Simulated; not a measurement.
# ZrGeSe: structure and electronic properties, part 3 of 3

Aim: for ZrGeSe, relax cell and atoms, compute bands, density of states and charges and compare with the cell as listed.

DFT PBEsol, scalar-relativistic, plane waves, PAW. Earlier steps stand in the parts before.

### Step 4. Bands, states and charges

input.yaml reads:

```yaml
crystal:
  lattice:
    - [3.6805649359, 0.0, 0.0]
    - [0.0, 3.6805649359, 0.0]
    - [0.0, 0.0, 8.2683067375]
  atoms:
    - { symbol: Zr, position: [0.0, 0.5, 0.2630991691] }
    - { symbol: Zr, position: [0.5, 0.0, 0.7369008309] }
    - { symbol: Ge, position: [0.0, 0.0, 0.0] }
    - { symbol: Ge, position: [0.5, 0.5, 0.0] }
    - { symbol: Se, position: [0.0, 0.5, 0.6199509358] }
    - { symbol: Se, position: [0.5, 0.0, 0.3800490642] }
basis:
  ecutwfc: 420
kpoints:
  mp_grid: { grid: [10, 10, 4] }
  band_path:
    path:
      - [[0.0, 0.0, 0.0], [0.0, 0.5, 0.0], [0.5, 0.5, 0.0], [0.0, 0.0, 0.0], [0.0, 0.0, 0.5], [0.0, 0.5, 0.5], [0.5, 0.5, 0.5], [0.0, 0.0, 0.5]]
      - [[0.0, 0.5, 0.0], [0.0, 0.5, 0.5]]
      - [[0.5, 0.5, 0.0], [0.5, 0.5, 0.5]]
    npoints: 14
hamiltonian:
  xc: pbesol
scf:
  occupations: { method: gaussian, width: 0.1 }
  n_extra_bands: 15
output:
  forces: true
  stress: true
  eigenvalues: true
  populations: true
  dos: { projected: true, de: 0.02, nscf_kmesh: { grid: [15, 15, 6] } }
  bader: true
  write_density: true
  write_potential: true
  elf: true
  volumetric_format: npy
```

On the command line:

```sh
> dft run input.yaml --threads 1 --pin off --max-ram 2560MiB --backend cpu --events-out ev --progress --plain --runs-dir out
```

The program printed:

```text
Warning: RAYON_NUM_THREADS=1 ignored (pool sized by the plan → 1); use --threads N
scf.n_extra_bands = 15 over 42 filled bands (N_el = 84.0): the run solves 57 bands
Engine: dft, aarch64-unknown-linux-gnu
Pseudopotentials: kind: paw
Pseudopotential: Zr, paw, valence charge 12, recommended cutoff 420 eV (normal), Zr.paw
Pseudopotential: Ge, paw, valence charge 14, recommended cutoff 420 eV (normal), Ge.paw
Pseudopotential: Se, paw, valence charge 16, recommended cutoff 420 eV (normal), Se.paw
Functional definition: PBEsol
  exchange = pbesol_x
  correlation = pbesol_c
Crystal: 6 atoms, lattice volume = 112.007 Å³
Basis set: ecut = 420 eV, 2219 PW (Γ), exchange–correlation on 50×50×120 points (8 copies of the dense FFT grid, shifted against one another)
Bands: 57, of which v1, the nominal top of the filled ones, is band 42 counted from 1 (41 counted from 0)
Symmetry: 16 space group operations
Space group: P4/nmm (ITA 129), of the structure as read, at distance tolerance 4.8e-5 Å
k-points: 63 of 400
Non-local potential: Zr, projectors of the file, l = 0: 3, l = 1: 2, l = 2: 2, l = 3: 2
Non-local potential: Ge, projectors of the file, l = 0: 2, l = 1: 2, l = 2: 3, l = 3: 1
Non-local potential: Se, projectors of the file, l = 0: 2, l = 1: 2, l = 2: 3, l = 3: 1
PAW form: soft (Blöchl's): semilocal exchange-correlation on the pseudo side does not see the compensation charge
PAW frozen core: Zr, regenerated for the run's functional, and the local potential with it (the file was generated under x = pbe(κ = 0.804, μ = 0.2195149727645171), c = pbe(β = 0.06672455060314922))
PAW frozen core: Ge, regenerated for the run's functional, and the local potential with it (the file was generated under x = pbe(κ = 0.804, μ = 0.2195149727645171), c = pbe(β = 0.06672455060314922))
PAW frozen core: Se, regenerated for the run's functional, and the local potential with it (the file was generated under x = pbe(κ = 0.804, μ = 0.2195149727645171), c = pbe(β = 0.06672455060314922))
PAW one-centre angular grid: Zr, 590 points (default); XC on 64 Gauss nodes
PAW one-centre angular grid: Ge, 590 points (default); XC on 64 Gauss nodes
PAW one-centre angular grid: Se, 590 points (default); XC on 64 Gauss nodes
Initial density: superposition of atomic densities (neutral atoms: chi_scale 0, normalization atom), corrected by the library's trained network
Initial wavefunctions: pseudopotential atomic-orbital guess
Functional: x = pbesol(κ = 0.804, μ = 0.12345679012345678), c = pbesol(β = 0.046)
SCF iter   1: F=—  HF=-27619.523658 eV  |F-HF|=—  |Δ(HF+E_count)|=         —  Δρ=4.62e-3  dr2=3.76e-2  ethr=1.77e-3  ⟨swp⟩=5.1  Hψ=13784  notcnv=0  defer=28
preconditioner: auto → Kerker (q_TF=auto, 2.601 Å⁻¹)  [metal: Δε(μ)=0.061 eV  Ē_g=9.568 eV  σ=0.100 eV  W_gap=0.32  n_scr=38 (ndim 8)  ℏωp=18.6 eV  f_vac=0.000  D(μ)=1.27/eV (n_scr^D=2)]
SCF iter   2: F=—  HF=-27619.519848 eV  |F-HF|=—  |Δ(HF+E_count)|=   3.81e-3  Δρ=2.49e-3  dr2=1.13e-2  ethr=4.47e-5  ⟨swp⟩=1.3  Hψ=4605  notcnv=0  defer=36
SCF iter   3: F=—  HF=-27619.519974 eV  |F-HF|=—  |Δ(HF+E_count)|=   1.26e-4  Δρ=9.68e-4  dr2=3.27e-3  ethr=1.35e-5  ⟨swp⟩=1.8  Hψ=3232  notcnv=0  defer=36
SCF iter   4: F=—  HF=-27619.519709 eV  |F-HF|=—  |Δ(HF+E_count)|=   2.65e-4  Δρ=2.83e-4  dr2=6.28e-4  ethr=3.89e-6  ⟨swp⟩=2.1  Hψ=4626  notcnv=0  defer=36
SCF iter   5: F=—  HF=-27619.519603 eV  |F-HF|=—  |Δ(HF+E_count)|=   1.06e-4  Δρ=1.84e-4  dr2=1.40e-4  ethr=7.47e-7  ⟨swp⟩=2.8  Hψ=4723  notcnv=0  defer=36
SCF iter   6: F=—  HF=-27619.519586 eV  |F-HF|=—  |Δ(HF+E_count)|=   1.67e-5  Δρ=7.54e-5  dr2=9.19e-6  ethr=1.67e-7  ⟨swp⟩=2.0  Hψ=3682  notcnv=0  defer=36
SCF iter   7: F=—  HF=-27619.519587 eV  |F-HF|=—  |Δ(HF+E_count)|=   1.96e-7  Δρ=1.94e-5  dr2=3.95e-7  ethr=1.09e-8  ⟨swp⟩=2.0  Hψ=5656  notcnv=0  defer=36
SCF iter   8: F=-27619.519587 eV  HF=-27619.519587 eV  |F-HF|=4.79e-8  |Δ(HF+E_count)|=   2.82e-8  Δρ=4.34e-6  dr2=2.67e-8  ethr=1.19e-10  ⟨swp⟩=12.3  Hψ=24460  notcnv=0
SCF 1 converged in 8 iterations: F = -27619.519587 eV  dr2 = 2.67e-8
  Residual-converged pass: ⟨swp⟩=1.0  Hψ=3843  notcnv=0  max |occ|·‖R‖ = 7.0e-9 eV (tolerance 1.0e-8 eV)  dr2=2.67e-8  dr2_onsite=4.39e-8  max |Δocc| = 1.7e-11
NSCF: frozen V_eff on 129 k-points
NSCF: frozen V_eff on 144 k-points
SCF converged after 8 iterations
Free energy (F): -27619.519587 eV
Harris-Foulkes:  -27619.519587 eV  (|F-HF|=4.79e-8)
Internal energy: -27619.513347 eV  (E = F + TS)
E sigma→0 (E₀):  -27619.516467 eV
Entropy (-TS):   -0.006239 eV (-1.040 meV/atom)
Fermi energy:    14.286706 eV
--- Per-component energies (eV) ---
  E_band       = -952.203980
  E_kinetic    = 1134.574207
  E_local      = -9576.881530  (includes V_loc(G=0)·N_el)
  E_nonlocal   = -183.139444
  E_hartree    = 4370.853307
  E_xc         = -684.006117
  E_vxc        = -715.036441  (∫ρ·V_xc dr)
  E_paw        = -13493.765456  (= ΣΔE_a)
  E_vpaw       = -353.430712  (= ΣTr[D̂ρ^β])
  E_aug_tail   = -0.000608  (compensation charges beyond the density's cutoff)
  E_ewald      = -9191.331919
  E_core_change = 4.184214  (= ΣΔE_core)
  E_smearing   = -0.006239  (= −TS)
  E_closure    = -0.000000  (closes the sum)
  Σ components = -27619.519587   (vs F -27619.519587, Δ=0.00e0)
--- Forces (eV/Å), atoms counted from 1 ---
  atom   1  Zr     0.00000000     0.00000000    -0.00007454
  atom   2  Zr     0.00000000     0.00000000     0.00007454
  atom   3  Ge     0.00000000     0.00000000    -0.00000000
  atom   4  Ge     0.00000000     0.00000000     0.00000000
  atom   5  Se     0.00000000     0.00000000     0.00012691
  atom   6  Se     0.00000000     0.00000000    -0.00012691
  max |Σ_I F_I| component: 0.00e0 eV/Å
--- Stress (GPa, compression-positive) ---
       -0.000004       0.000000       0.000000
        0.000000      -0.000004       0.000000
        0.000000       0.000000      -0.000525
  P = ⅓ Tr σ = -0.0002 GPa (-0.002 kbar)
--- Band table (eV; the first three rows and the last of 63) ---
  k-point 0: bands = ["-35.2764", "-35.2763", "-34.1415", "-34.1392", "-34.1336", "-34.1324", "-34.1219", "-34.1219", "-34.1193", "-34.1193", "-34.1167", "-34.1160", "-13.3987", "-13.3586", "-13.3144", "-13.3144", "-13.3141", "-13.3141", "-10.5444", "-10.4261", "-10.3034", "-10.2756", "-10.2756", "-10.2033", "-10.1777", "-10.1777", "-10.1304", "-10.0966", "-0.8557", "0.6808", "2.0318", "8.6617", "9.1453", "10.2353", "10.4931", "10.4931", "11.5827", "11.5827", "11.9839", "12.5158", "12.5158", "13.4031", "13.9612", "14.4459", "15.3689", "15.5088", "15.5518", "15.5518", "17.0714", "18.1252", "18.1252", "18.8602", "18.9999", "19.3942", "19.9035", "20.7746", "22.3233"]
  k-point 1: bands = ["-35.2765", "-35.2761", "-34.1415", "-34.1392", "-34.1336", "-34.1324", "-34.1219", "-34.1219", "-34.1193", "-34.1193", "-34.1167", "-34.1160", "-13.3942", "-13.3632", "-13.3164", "-13.3164", "-13.3121", "-13.3121", "-10.5444", "-10.4262", "-10.3034", "-10.2756", "-10.2756", "-10.2033", "-10.1777", "-10.1777", "-10.1304", "-10.0966", "-0.8211", "0.5938", "2.0885", "8.2088", "9.9679", "10.2584", "10.5202", "10.5202", "11.5059", "11.5059", "11.8727", "12.5562", "12.5562", "12.6764", "14.1634", "14.6610", "15.3825", "15.4941", "15.6741", "15.6741", "16.8876", "17.9034", "17.9034", "18.6878", "18.7129", "19.2647", "20.2440", "21.5956", "21.9535"]
  k-point 2: bands = ["-35.2765", "-35.2761", "-34.1415", "-34.1392", "-34.1336", "-34.1324", "-34.1219", "-34.1219", "-34.1193", "-34.1193", "-34.1167", "-34.1160", "-13.3876", "-13.3698", "-13.3172", "-13.3172", "-13.3112", "-13.3112", "-10.5444", "-10.4262", "-10.3034", "-10.2756", "-10.2756", "-10.2033", "-10.1777", "-10.1777", "-10.1304", "-10.0966", "-0.7834", "0.5084", "2.1405", "7.9910", "10.2831", "10.5505", "10.5505", "11.1373", "11.4288", "11.4310", "11.4310", "11.7714", "12.5916", "12.5916", "14.3693", "14.9735", "15.4011", "15.4744", "15.8178", "15.8178", "16.5132", "17.6697", "17.6697", "18.2497", "18.5903", "19.2404", "21.6979", "21.7300", "21.7300"]
  k-point 62: bands = ["-35.2607", "-35.2607", "-34.1373", "-34.1373", "-34.1315", "-34.1315", "-34.1225", "-34.1225", "-34.1192", "-34.1192", "-34.1164", "-34.1164", "-13.4541", "-13.4541", "-13.4531", "-13.4531", "-13.3391", "-13.3391", "-10.4124", "-10.4124", "-10.2951", "-10.2951", "-10.2846", "-10.2846", "-10.1693", "-10.1693", "-10.1278", "-10.1278", "0.6506", "0.6506", "6.0764", "6.0764", "8.0741", "8.0741", "8.1309", "8.1309", "10.6006", "10.6006", "10.7820", "10.7820", "11.9875", "11.9875", "15.5520", "15.5520", "16.9792", "16.9792", "17.1486", "17.1486", "17.5958", "17.5958", "18.8920", "18.8920", "20.1050", "20.1050", "21.4967", "21.4967", "22.5059"]
--- Löwdin populations: 6 sites ---
  site symbol       q [e]
     0     Zr     11.5391
     1     Zr     11.5391
     2     Ge     14.1521
     3     Ge     14.1521
     4     Se     16.2009
     5     Se     16.2009
  spilling = 0.002570 (of n_electrons = 84.000000)
--- Bader charges: 6 sites ---
  site symbol  charge [e]  shift [e]
     0     Zr      1.5634     0.0003
     1     Zr      1.5635     0.0003
     2     Ge     -0.5486     0.0000
     3     Ge     -0.5486     0.0000
     4     Se     -1.0149     0.0003
     5     Se     -1.0149     0.0003
  estimated error of the sums over rays = 7.2e-4 e
```

Wall time 2.3 min (1 thread of Arm Neoverse V1, shared host); peak memory 0.78 GiB.

Site by site:

```
atom  Löwdin electrons  Bader charge (e)  Bader volume (Å³)
 Zr1             11.54             +1.56               14.1
 Zr2             11.54             +1.56               14.1
 Ge3             14.15             -0.55               18.6
 Ge4             14.15             -0.55               18.6
 Se5             16.20             -1.01               23.3
 Se6             16.20             -1.01               23.3
```

The Löwdin counts miss 0.22 of the 84 electrons, which the atomic orbitals do not span, so they are no charges.

bands.tsv at the labelled points (eV, zero at the Fermi level; the bands nearest the Fermi level):

```tsv
point	band 39	band 40	band 41	band 42	band 43	band 44	band 45	band 46
Γ	-2.30	-1.77	-1.77	-0.88	-0.33	0.16	1.08	1.22
X	-1.93	-1.93	-0.65	-0.65	0.54	0.54	1.82	1.82
M	-3.69	-3.69	-2.31	-2.31	2.69	2.69	2.69	2.69
Γ	-2.30	-1.77	-1.77	-0.88	-0.33	0.16	1.08	1.22
Z	-2.86	-2.52	-1.70	-1.70	0.08	0.69	1.11	1.19
R	-1.81	-1.81	-0.38	-0.38	0.72	0.72	1.75	1.75
A	-3.50	-3.50	-2.30	-2.30	1.26	1.26	2.69	2.69
Z	-2.86	-2.52	-1.70	-1.70	0.08	0.69	1.11	1.19
X	-1.93	-1.93	-0.65	-0.65	0.54	0.54	1.82	1.82
R	-1.81	-1.81	-0.38	-0.38	0.72	0.72	1.75	1.75
M	-3.69	-3.69	-2.31	-2.31	2.69	2.69	2.69	2.69
A	-3.50	-3.50	-2.30	-2.30	1.26	1.26	2.69	2.69
```

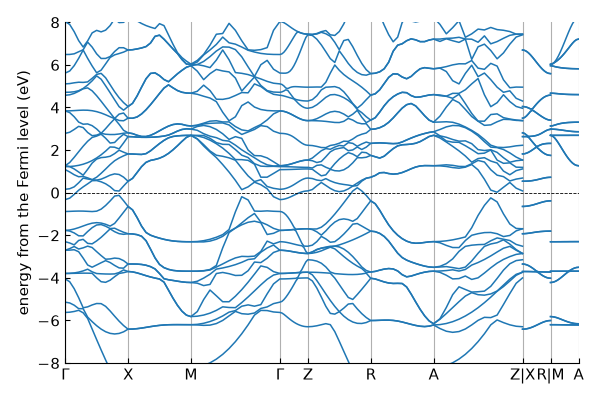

Bands along the path. Deeper bands lie below the window drawn.

States per cell in windows of 1 eV, from dos.tsv and pdos.tsv (zero at the Fermi level):

```
from  to  total  Zr 5s  Zr 4d  Ge 4s  Ge 4p  Se 4p
  -8  -7   0.50   0.00   0.07   0.28   0.13   0.01
  -7  -6   2.03   0.12   0.33   0.17   0.21   1.14
  -6  -5   2.67   0.12   0.43   0.14   0.41   1.48
  -5  -4   2.83   0.13   0.57   0.11   0.52   1.42
  -4  -3   5.22   0.05   1.22   0.07   0.82   2.91
  -3  -2   3.72   0.03   1.29   0.07   1.34   0.91
  -2  -1   3.04   0.02   1.22   0.05   1.00   0.66
  -1   0   1.04   0.01   0.51   0.04   0.28   0.17
   0   1   2.22   0.02   1.59   0.09   0.19   0.19
   1   2   5.10   0.08   3.56   0.27   0.44   0.36
   2   3   5.79   0.13   3.87   0.32   0.56   0.52
   3   4   4.21   0.09   2.30   0.14   0.59   0.81
   4   5   3.47   0.56   0.99   0.08   0.83   0.40
   5   6   3.15   0.51   0.61   0.10   0.90   0.25
```

A further 63 or so states lie below the table's range.

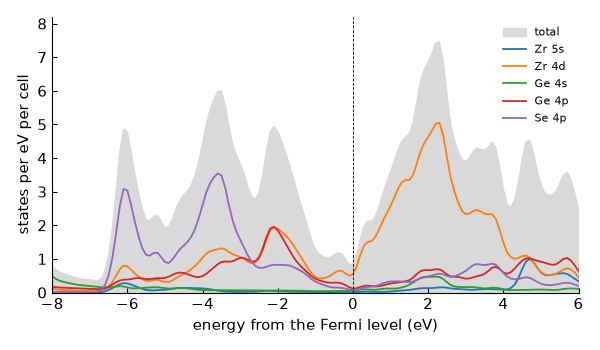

Total and projected density of states, smoothed over about 0.40 eV.

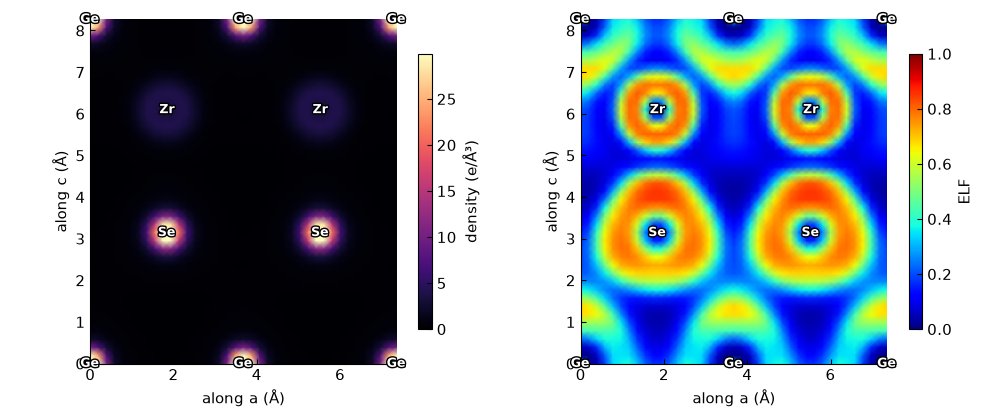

Density (left) and ELF (right) in a lattice plane of the grid's cell (edges 3.68 and 8.27 Å, at 0.000 of the third edge), which holds Zr and Ge and Se. Only atoms in the plane are labelled; the density scale stops at 29.91 e/Å³. Both are smooth fields of the valence electrons: close to the nuclei they are not physical.

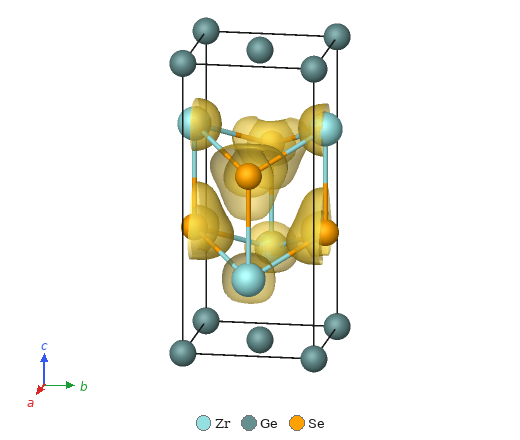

Surface of ELF = 0.75, drawn in one cell.

Outside the cores ELF peaks at 0.85 on the Se–Zr line, 1.0 Å from Se; 0.81 in the shell around Se, 0.8 Å from Se; 0.68 beside Ge, off the lines to its neighbours, 1.4 Å from Ge.

### Step 5. Back to the database's cell

input.yaml reads:

```yaml
crystal:
  lattice:
    - [3.706, 0.0, 0.0]
    - [0.0, 3.706, 0.0]
    - [0.0, 0.0, 8.271]
  atoms:
    - { symbol: Zr, position: [0.0, 0.5, 0.263] }
    - { symbol: Zr, position: [0.5, 0.0, 0.737] }
    - { symbol: Ge, position: [0.0, 0.0, 0.0] }
    - { symbol: Ge, position: [0.5, 0.5, 0.0] }
    - { symbol: Se, position: [0.0, 0.5, 0.62] }
    - { symbol: Se, position: [0.5, 0.0, 0.38] }
basis:
  ecutwfc: 420
kpoints:
  mp_grid: { grid: [10, 10, 4] }
hamiltonian:
  xc: pbesol
scf:
  occupations: { method: gaussian, width: 0.1 }
output:
  forces: true
  stress: true
  eigenvalues: true
  populations: true
```

On the command line:

```sh
> dft run input.yaml --threads 1 --pin off --max-ram 2560MiB --backend cpu --events-out ev --progress --plain --runs-dir out
```

The program printed, shortened:

```text
[...]
SCF converged after 8 iterations
Free energy (F): -27619.509766 eV
[...]
E sigma→0 (E₀):  -27619.506421 eV
Entropy (-TS):   -0.006690 eV (-1.115 meV/atom)
Fermi energy:    14.025150 eV
[...]
--- Forces (eV/Å), atoms counted from 1 ---
  atom   1  Zr    -0.00000000     0.00000000     0.04210325
  atom   2  Zr     0.00000000     0.00000000    -0.04210325
  atom   3  Ge    -0.00000000     0.00000000    -0.00000000
[...]
       -1.968538      -0.000000      -0.000000
       -0.000000      -1.968538       0.000000
       -0.000000       0.000000      -0.967428
  P = ⅓ Tr σ = -1.6348 GPa (-16.348 kbar)
--- Band table (eV; the first three rows and the last of 63) ---
[...]
--- Löwdin populations: 6 sites ---
  site symbol       q [e]
     0     Zr     11.5209
     1     Zr     11.5209
     2     Ge     14.1586
     3     Ge     14.1586
     4     Se     16.2130
     5     Se     16.2130
  spilling = 0.002559 (of n_electrons = 84.000000)
```

It took 29 s on 1 thread of Arm Neoverse V1, shared host; peak memory 0.55 GiB.

Site by site:

```
atom  Löwdin electrons
 Zr1             11.52
 Zr2             11.52
 Ge3             14.16
 Ge4             14.16
 Se5             16.21
 Se6             16.21
```

The Löwdin counts miss 0.22 of the 84 electrons, which the atomic orbitals do not span, so they are no charges.

### Step 6. Atoms relaxed in the listed cell

input.yaml, as its differences from that of step 5:

```diff
@@ -24,2 +24,5 @@
   eigenvalues: true
-  populations: true
+relax:
+  adjacent_minimum: "off"
+  f_tol: 0.01
+  max_steps: 40
```

On the command line:

```sh
> dft run input.yaml --threads 1 --pin off --max-ram 2560MiB --backend cpu --events-out ev --progress --plain --runs-dir out
```

The program printed, shortened:

```text
Warning: output.stress: scf.convergence.dr2_threshold = 1e-7 eV (the SCF's general default) is looser than the 6e-10 eV advised for a printed stress (1e-10 eV for each atom of the cell: 6). What an SCF threshold leaves in a stress goes as its square root, and in the free energy as the [...]
Warning: RAYON_NUM_THREADS=1 ignored (pool sized by the plan → 1); use --threads N
[...]
Pseudopotentials: kind: paw
Pseudopotential: Zr, paw, valence charge 12, recommended cutoff 420 eV (normal), Zr.paw
Pseudopotential: Ge, paw, valence charge 14, recommended cutoff 420 eV (normal), Ge.paw
[...]
  P = ⅓ Tr σ = -1.6392 GPa (-16.392 kbar)
--- Band table (eV; the first three rows and the last of 63) ---
[...]
--- Relaxed structure (3 steps of the walk, 2 accepted, 0 SCFs on fresh bases) ---
  F+E_penalty+E_count = -27619.50994194 eV   max|allowed force component| = 3.501e-4 eV/Å
  atoms:
    - { symbol: Zr, position: [-4.668989974124143e-35, 0.5, 0.26331139328339564] }
    - { symbol: Zr, position: [0.5, 0.0, 0.7366886067166044] }
    - { symbol: Ge, position: [1.1408575501990297e-34, 0.0, -8.738984987591212e-21] }
    - { symbol: Ge, position: [0.5, 0.5, -8.738984987591224e-21] }
    - { symbol: Se, position: [-6.455386138136858e-35, 0.5, 0.6202993960875914] }
    - { symbol: Se, position: [0.5, 0.0, 0.37970060391240873] }
```

Run time: 70 s. Hardware: 1 thread of Arm Neoverse V1, shared host; peak memory 0.57 GiB.

Relaxation path:

| step | E - E(step 1) (eV/cell) | largest force component (eV/Å) |
| --- | --- | --- |
| 1 | 0.0000 | 0.0423 |
| 2 | 0.0009 | 0.0989 |
| 3 | -0.0002 | 0.0003 |

Step 1 is the start. Step 2 was tried and not accepted.

### Step 7. Outcome

What follows sums up all 3 parts. Changes of volume or cell count from the first structure of part 1.

| quantity | value |
| --- | --- |
| relaxed cell | a = 3.681 Å, b = 3.681 Å, c = 8.268 Å, α = 90.00°, β = 90.00°, γ = 90.00° |
| space group (0.01 Å) | P4/nmm (No. 129) |
| volume | 18.67 Å³/atom |
| formation energy (elements from runs with the same settings, not shown) | -1.14 eV/atom |
| gap | none (metal) |
| states at the Fermi level | 0.39 per eV per cell |
| Bader charges | Zr +1.56, Ge -0.55, Se -1.01 e |
| listed cell | 1.7 meV/atom above the relaxed cell, -1.6 GPa, gap none (metal) |
| listed cell, atoms relaxed | 1.6 meV/atom above the relaxed cell, -1.6 GPa, gap none (metal) |

What this shows: The relaxed volume is 1.4 % smaller than at the start. The start is a reported cell, which holds thermal expansion that this zero-temperature run lacks. Bands cross the Fermi level: a metal at this level of theory. Of the projected weight within 0.25 eV of the Fermi level, the largest part is Zr 4d (67 %) and Ge 4p (15 %). Bader charges go up to 1.6 e. The listed cell costs 1.6 meV/atom and carries a pressure of -1.6 GPa at this level.
